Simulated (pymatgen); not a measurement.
# CoSb₂O₆ seen with X-rays and with neutrons

CoSb₂O₆, tetragonal, space group P4₂/mnm (No. 136), a = 4.649 Å and c = 9.276 Å. Both patterns were computed from this one structure by kinematic theory, for X-rays of 1 Å and neutrons of 2.0775 Å (nuclear scattering alone). The axis Q = 4π sin θ/λ doesn’t depend on the wavelength, so lines of the same planes stand at the same place.

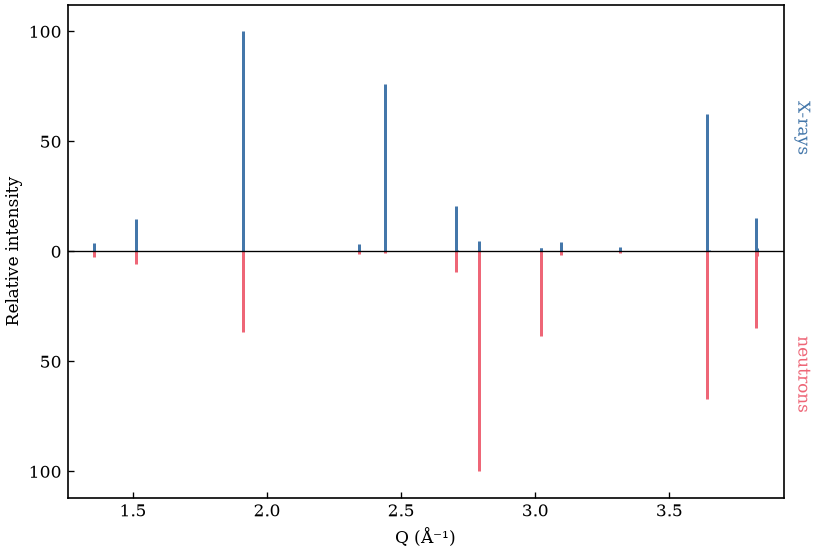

In the range that both cover, (110) (d = 3.288 Å) is the strongest line with X-rays and (113) (d = 2.252 Å) with neutrons. (113) goes from 5 % with X-rays to 100 % with neutrons. (103) goes from 76 % with X-rays to 1 % with neutrons. X-rays scatter from electrons, so Sb with 51 of them outweighs O with 8, and the atoms' scattering falls off towards high Q. Neutrons scatter from nuclei, without such a fall-off, and with scattering lengths that have nothing to do with the number of electrons: 5.6 fm for Sb, 2.5 fm for Co and 5.8 fm for O. The X-ray pattern was computed with B factors of 0.8 to 2.0 Å², the neutron pattern with B factors of 1.0 to 1.7 Å². Both patterns are scaled to their strongest line in the range shown; lines under about 0.5 % are missing.

Measured cost of the runs behind these results (pymatgen, CoSb2O6), all on 1 thread of Arm Neoverse V1, shared host:

| run | wall time |
| --- | --- |
| X-ray powder pattern | 1.4 s |
| neutron powder pattern | 1.5 s |
